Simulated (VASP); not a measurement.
# CuSe2O5: structure and properties in VASP, part 2 of 2

What structure and properties does PBEsol give CuSe2O5, and how near are they to the measured ones? The start is a cell from a database of measured crystal structures.

VASP 6.6.1; PBEsol, no spin polarisation; plane waves and PAW (Cu, Se, O).

Still holding for the runs below: This run has no spin polarisation, although Cu can carry a moment.

So far. Step 4 (Band structure (PBEsol)): There is no gap at this level. Step 5 (Density of states (PBEsol)): The finer mesh and the other smearing move the Fermi level by +0.01 eV from the 5×5×3 run, a small shift, which tests the Fermi level alone. Of the states within 0.3 eV of the Fermi level, the largest shares in the PAW spheres are Cu d 51 %, O p 27 % and Se p 6 %. The rest lies in smaller channels or between the spheres.

## 6. Volume scan with PBEsol, volume scale 0.94

An equation of state needs energies on both sides of the minimum, all on one mesh and cutoff.

The input, INCAR:

```
SYSTEM = CuSe2O5
PREC = Accurate
ENCUT = 520
EDIFF = 1E-06
NELM = 100
ISMEAR = 0
SIGMA = 0.05
LREAL = .FALSE.
ALGO = Normal
GGA = PS
NBANDS = 69
LASPH = .TRUE.
LORBIT = 11
LWAVE = .FALSE.
LCHARG = .FALSE.
KPAR = 8
ISIF = 2
```

The input, POSCAR:

```
CuSe2O5
1.0
    5.8931697867     -2.5156530151      0.0352903546
    5.8931697867      2.5156530151      0.0352903546
   -2.8001143756      0.0000000000      7.0158340827
Cu Se O
2 4 10
Direct
    0.5000000000      0.5000000000      0.5000000000
    0.5000000000      0.5000000000      0.0000000000
    0.0692998416      0.2172484542      0.8297379074
    0.7827515458      0.9307001584      0.6702620926
    0.9307001584      0.7827515458      0.1702620926
    0.2172484542      0.0692998416      0.3297379074
    0.1023452737      0.8976547263      0.7500000000
    0.8976547263      0.1023452737      0.2500000000
    0.8526095681      0.4013378200      0.6480874305
    0.5986621800      0.1473904319      0.8519125695
    0.1473904319      0.5986621800      0.3519125695
    0.4013378200      0.8526095681      0.1480874305
    0.8558951894      0.3979373681      0.9973505258
    0.6020626319      0.1441048106      0.5026494742
    0.1441048106      0.6020626319      0.0026494742
    0.3979373681      0.8558951894      0.4973505258
```

The input, KPOINTS:

```
Automatic mesh
0
Gamma
5 5 3
0 0 0
```

The projector-augmented-wave data sets are Cu, Se and O (PBE family, release 64).

Launch:

```console
mpirun -np 8 vasp_std
```

Wall time 64 s (8 MPI ranks of AMD EPYC 7R43, shared host); peak memory 4 GiB; 8.4 min of CPU time.

The gap is read on the k-mesh alone, so it is an upper bound where the band edges lie off the mesh. The gap is under twice the smearing width, so the edge states are partly filled and the run can't tell a small gap from a semimetal. The scan keeps the cell's shape and the fractional positions fixed.

Numbers from this step:

```
SCF cycles                     : 16
bands                          : 69
irreducible k-points           : 24
free energy (TOTEN)            : -87.1955 eV
energy at zero smearing        : -87.1950 eV
Fermi energy                   : 3.769 eV
pressure                       : 9.425 GPa
metallic                       : no
valence top at k               : -0.4, -0.4, 0.3333
conduction bottom at k         : -0.2, -0.2, 0.3333
least direct gap at k          : -0.2, -0.2, 0.3333
gap on the k-mesh              : 0.0968 eV
least direct gap on the k-mesh : 0.1496 eV
```

Force by atom:

| atom | x (eV/Å) | y (eV/Å) | z (eV/Å) | size |
| --- | --- | --- | --- | --- |
| Cu1 | 0.00 | 0.00 | 0.00 | 0.00 |
| Cu2 | 0.00 | 0.00 | 0.00 | 0.00 |
| Se3 | 1.01 | -1.31 | 0.43 | 1.71 |
| Se4 | -1.01 | -1.31 | -0.43 | 1.71 |
| Se5 | -1.01 | 1.31 | -0.43 | 1.71 |
| Se6 | 1.01 | 1.31 | 0.43 | 1.71 |
| O7 | 0.00 | -0.57 | 0.00 | 0.57 |
| O8 | 0.00 | 0.57 | 0.00 | 0.57 |
| O9 | 0.40 | 0.48 | -0.68 | 0.93 |
| O10 | -0.40 | 0.48 | 0.68 | 0.93 |
| O11 | -0.40 | -0.48 | 0.68 | 0.93 |
| O12 | 0.40 | -0.48 | -0.68 | 0.93 |
| O13 | -0.20 | 0.41 | 0.73 | 0.86 |
| O14 | 0.20 | 0.41 | -0.73 | 0.86 |
| O15 | 0.20 | -0.41 | -0.73 | 0.86 |
| O16 | -0.20 | -0.41 | 0.73 | 0.86 |

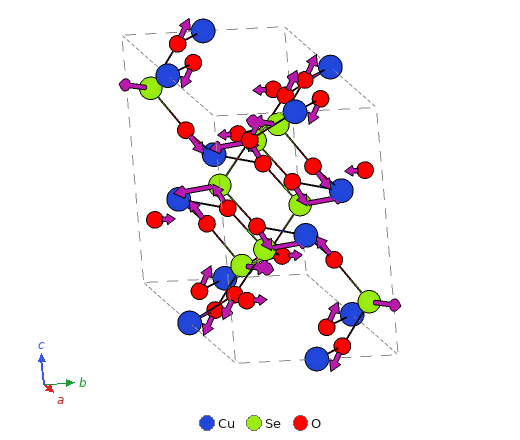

Force as arrows, the longest 1.71 eV/Å. Bonds to atoms that aren't drawn are left out. Some periodic images of atoms are drawn too.

The pressure here is 9.42 GPa.

## 7. Volume scan with PBEsol, volume scale 0.96

INCAR is that of step 6.

Edit POSCAR of step 6 so:

```diff
@@ -2,5 +2,5 @@
 1.0
-    5.8931697867     -2.5156530151      0.0352903546
-    5.8931697867      2.5156530151      0.0352903546
-   -2.8001143756      0.0000000000      7.0158340827
+    5.9346723498     -2.5333694651      0.0355388864
+    5.9346723498      2.5333694651      0.0355388864
+   -2.8198341406      0.0000000000      7.0652429928
 Cu Se O
```

KPOINTS is that of step 6.

Launch:

```console
mpirun -np 8 vasp_std
```

The job ended after 71 s (8 MPI ranks; peak memory 4.1 GiB).

Numbers from this step:

- SCF cycles: 17
- free energy (TOTEN): -87.4137 eV
- energy at zero smearing: -87.4132 eV
- Fermi energy: 3.504 eV
- pressure: 5.947 GPa
- gap on the k-mesh: 0.09350 eV
- least direct gap on the k-mesh: 0.1455 eV

Force by atom:

| atom | x (eV/Å) | y (eV/Å) | z (eV/Å) | size |
| --- | --- | --- | --- | --- |
| Cu1 | 0.00 | 0.00 | 0.00 | 0.00 |
| Cu2 | 0.00 | 0.00 | 0.00 | 0.00 |
| Se3 | 0.65 | -0.84 | 0.27 | 1.10 |
| Se4 | -0.65 | -0.84 | -0.27 | 1.10 |
| Se5 | -0.65 | 0.84 | -0.27 | 1.10 |
| Se6 | 0.65 | 0.84 | 0.27 | 1.10 |
| O7 | 0.00 | -0.36 | 0.00 | 0.36 |
| O8 | 0.00 | 0.36 | 0.00 | 0.36 |
| O9 | 0.26 | 0.30 | -0.44 | 0.59 |
| O10 | -0.26 | 0.30 | 0.44 | 0.59 |
| O11 | -0.26 | -0.30 | 0.44 | 0.59 |
| O12 | 0.26 | -0.30 | -0.44 | 0.59 |
| O13 | -0.13 | 0.26 | 0.47 | 0.55 |
| O14 | 0.13 | 0.26 | -0.47 | 0.55 |
| O15 | 0.13 | -0.26 | -0.47 | 0.55 |
| O16 | -0.13 | -0.26 | 0.47 | 0.55 |

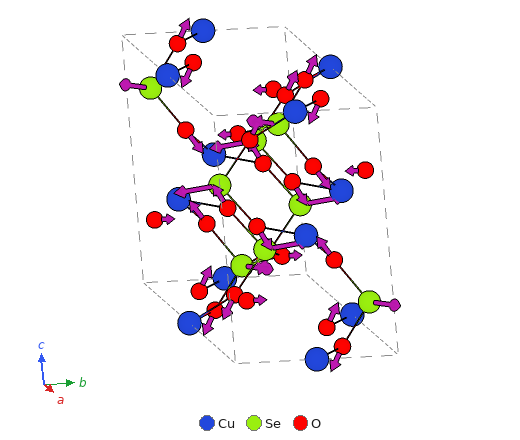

Force as arrows, the longest 1.10 eV/Å. Bonds to atoms that aren't drawn are left out. Some periodic images of atoms are drawn too.

The pressure falls from 9.42 to 5.95 GPa.

## 8. Volume scan with PBEsol, volume scale 0.98

INCAR is that of step 7.

Edit POSCAR of step 7 so:

```diff
@@ -2,5 +2,5 @@
 1.0
-    5.9346723498     -2.5333694651      0.0355388864
-    5.9346723498      2.5333694651      0.0355388864
-   -2.8198341406      0.0000000000      7.0652429928
+    5.9756024180     -2.5508415308      0.0357839899
+    5.9756024180      2.5508415308      0.0357839899
+   -2.8392818872      0.0000000000      7.1139703464
 Cu Se O
```

KPOINTS is that of step 7.

Launch:

```console
mpirun -np 8 vasp_std
```

Run time: 75 s. Hardware: 8 MPI ranks; peak memory 4.1 GiB.

The pressure falls from 5.95 to 2.84 GPa.

The run ends at a pressure of 2.84 GPa, with forces up to 0.53 eV/Å.

## 9. Volume scan with PBEsol, volume scale 1

INCAR is that of step 8.

Edit POSCAR of step 8 so:

```diff
@@ -2,5 +2,5 @@
 1.0
-    5.9756024180     -2.5508415308      0.0357839899
-    5.9756024180      2.5508415308      0.0357839899
-   -2.8392818872      0.0000000000      7.1139703464
+    6.0159793348     -2.5680774694      0.0360257810
+    6.0159793348      2.5680774694      0.0360257810
+   -2.8584668062      0.0000000000      7.1620391717
 Cu Se O
```

KPOINTS is that of step 8.

Launch:

```console
mpirun -np 8 vasp_std
```

The job ended after 1.7 min (8 MPI ranks; peak memory 4.4 GiB).

The pressure falls from 2.84 to 0.07 GPa.

The run ends at a pressure of 0.07 GPa, with forces up to 0.0088 eV/Å.

## 10. Volume scan with PBEsol, volume scale 1.02

INCAR is that of step 9.

Edit POSCAR of step 9 so:

```diff
@@ -2,5 +2,5 @@
 1.0
-    6.0159793348     -2.5680774694      0.0360257810
-    6.0159793348      2.5680774694      0.0360257810
-   -2.8584668062      0.0000000000      7.1620391717
+    6.0558214187     -2.5850851006      0.0362643693
+    6.0558214187      2.5850851006      0.0362643693
+   -2.8773976016      0.0000000000      7.2094712770
 Cu Se O
```

KPOINTS is that of step 9.

Launch:

```console
mpirun -np 8 vasp_std
```

Elapsed: 1.7 min, on 8 MPI ranks; peak memory 4.5 GiB.

The pressure falls from 0.07 to -2.42 GPa, so it vanishes between these two volumes.

## 11. Volume scan with PBEsol, volume scale 1.04

INCAR is that of step 10.

Edit POSCAR of step 10 so:

```diff
@@ -2,5 +2,5 @@
 1.0
-    6.0558214187     -2.5850851006      0.0362643693
-    6.0558214187      2.5850851006      0.0362643693
-   -2.8773976016      0.0000000000      7.2094712770
+    6.0951460362     -2.6018718379      0.0364998588
+    6.0951460362      2.6018718379      0.0364998588
+   -2.8960825252      0.0000000000      7.2562873373
 Cu Se O
```

KPOINTS is that of step 10.

Launch:

```console
mpirun -np 8 vasp_std
```

Elapsed: 1.9 min, on 8 MPI ranks; peak memory 4.5 GiB; 15 min of CPU time.

The pressure falls from -2.42 to -4.65 GPa.

The run ends at a pressure of -4.65 GPa, with forces up to 0.94 eV/Å.

## 12. Volume scan with PBEsol, volume scale 1.06

A prediction first. A parabola through the 6 pressures of evenly scaled cells so far, P = 0.06 -132.0 t +312 t² GPa with t = ln(V/V₁) and V₁ the volume at scale 1, gives -6.57 GPa at t = +0.0583.

INCAR is that of step 11.

Edit POSCAR of step 11 so:

```diff
@@ -2,5 +2,5 @@
 1.0
-    6.0951460362     -2.6018718379      0.0364998588
-    6.0951460362      2.6018718379      0.0364998588
-   -2.8960825252      0.0000000000      7.2562873373
+    6.1339696692     -2.6184447168      0.0367323482
+    6.1339696692      2.6184447168      0.0367323482
+   -2.9145294081      0.0000000000      7.3025069742
 Cu Se O
```

KPOINTS is that of step 11.

Launch:

```console
mpirun -np 8 vasp_std
```

Run time: 1.9 min. Hardware: 8 MPI ranks; peak memory 4.6 GiB; 15 min of CPU time.

The pressure falls from -4.65 to -6.64 GPa. The parabola predicted -6.57 GPa, +0.07 GPa off.

## 13. Side by side

Times are for 8 MPI ranks of AMD EPYC 7R43, shared host. The runs compared:

| no. | volume scale | energy above the lowest point (meV/atom) | pressure (GPa) | time | memory (GiB) |
| --- | --- | --- | --- | --- | --- |
| 1 | 0.94 | 24.45 | 9.425 | 64 s | 4.0 |
| 2 | 0.96 | 10.81 | 5.947 | 71 s | 4.1 |
| 3 | 0.98 | 2.85 | 2.841 | 75 s | 4.1 |
| 4 | 1 | 0 | 0.06560 | 1.7 min | 4.4 |
| 5 | 1.02 | 1.71 | -2.422 | 1.7 min | 4.5 |
| 6 | 1.04 | 7.5 | -4.650 | 1.9 min | 4.5 |
| 7 | 1.06 | 16.96 | -6.644 | 1.9 min | 4.6 |

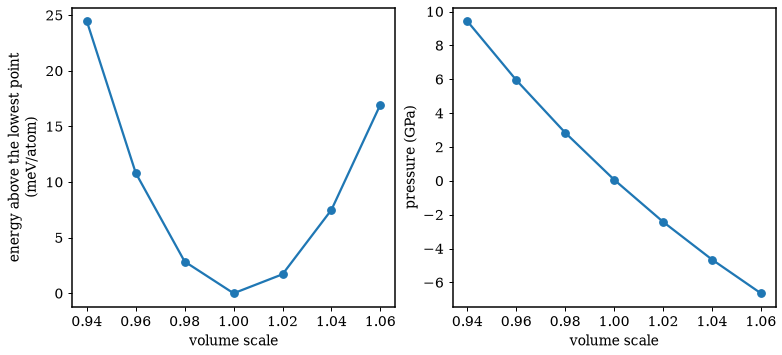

The series as plots.

## 14. Fit for PBEsol

This step: Birch-Murnaghan fit, PBEsol; plane waves and PAW (VASP 6.6.1).

This step runs nothing: it gathers the runs above.

This step gave:

- pressure derivative of the bulk modulus: 4.505
- r.m.s. error of the fit: 2.90e-6 eV/atom
- minimum inside the sampled range: yes
- bulk modulus: 130.4 GPa
- equilibrium volume of the fit: 13.89 Å³/atom

Table of energy above the fitted minimum by volume:

| volume (Å³/atom) | energy above the fitted minimum (eV/atom) |
| --- | --- |
| 13.032 | 0.0245 |
| 13.310 | 0.0108 |
| 13.587 | 0.00288 |
| 13.864 | 2.7e-5 |
| 14.142 | 0.00174 |
| 14.419 | 0.00752 |
| 14.696 | 0.0170 |

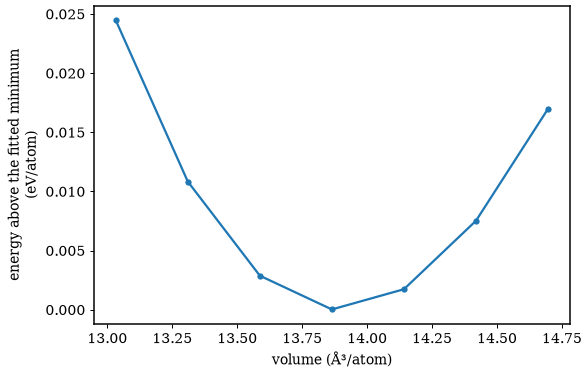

Energy above the fitted minimum, plotted against volume.

The fitted volume lies +0.22 % from the relaxed one. At a finite cutoff and mesh the minimum of the energy and the zero of the stress don't quite coincide, and the relaxation stops at a threshold. The atoms bear forces along the scan, since they were held; freeing them would lower the modulus.

## 15. Results

```yaml
relaxed_volume: 13.86 Å³/atom
relaxed_conventional_cell_a_b_c: 12.032, 5.136, 7.711 Å; angles 90.0, 111.4, 90.0°
space_group_after_relaxing_within_0p02_a: C2/c (No. 15)
band_gap: none, a metal
dos_at_the_fermi_level: 0.886 states/eV/cell
bulk_modulus_from_the_fit: 130 GPa
volume_from_the_fit: 13.9 Å³/atom
```

With PBEsol, CuSe2O5 relaxes to 13.86 Å³/atom in space group C2/c (held by the symmetry of the run), comes out as a metal and has a bulk modulus of 130 GPa at fixed shape and positions, an upper bound. Against the listed cell the volume lies -0.8 % (a -2.9 %, b +5.5 %, c -3.5 %). Band structure (PBEsol): Of the bands kept, 2 cross the Fermi level on this path. Semilocal functionals usually underestimate gaps. Spin-orbit coupling is left out; it would split some degenerate bands. A metal found without U or exact exchange in such a compound may be an artefact of the functional and of the small cell. Magnetism was not tested. No search among competing phases was made, and a listed structure need not be the one stable at ambient conditions. All values are for a static lattice at zero temperature.

Computed beside measured:

```
              quantity  measured           PBEsol
lattice constant a (Å)    12.272  12.032 (-2.0 %)
lattice constant b (Å)     4.856   5.136 (+5.8 %)
lattice constant c (Å)     7.975   7.711 (-3.3 %)
```

Measured values from arxiv:0907.4874 (2009).

How well it matches: The lattice constant a is off by -2.0 %. The lattice constant b is off by +5.8 %. The lattice constant c is off by -3.3 %. The magnetic state of these runs (no moments) need not be that of the sample, so the match is not graded. For lattice constants the calculation has a static lattice, without zero-point motion or thermal expansion.

[Lines on the potential files, build, host, timing and source positions are cut from VASP's logs without a mark.]

[Logs are printed without paths, hosts, clocks, repeated set-up lines and the standing remarks that a program may print on its own settings, such as how far it seeks lower states.]

[Hosts, paths, dates, database ids (printed as entryN), source tags and the programs' standing remarks are cut or masked in the printed files.]

[A measured line is paired with the nearest computed mode of its activity, which favours agreement.]

[In band tables of VASP the shares of atoms and orbitals are scaled to a sum of 1 inside the atoms' spheres.]
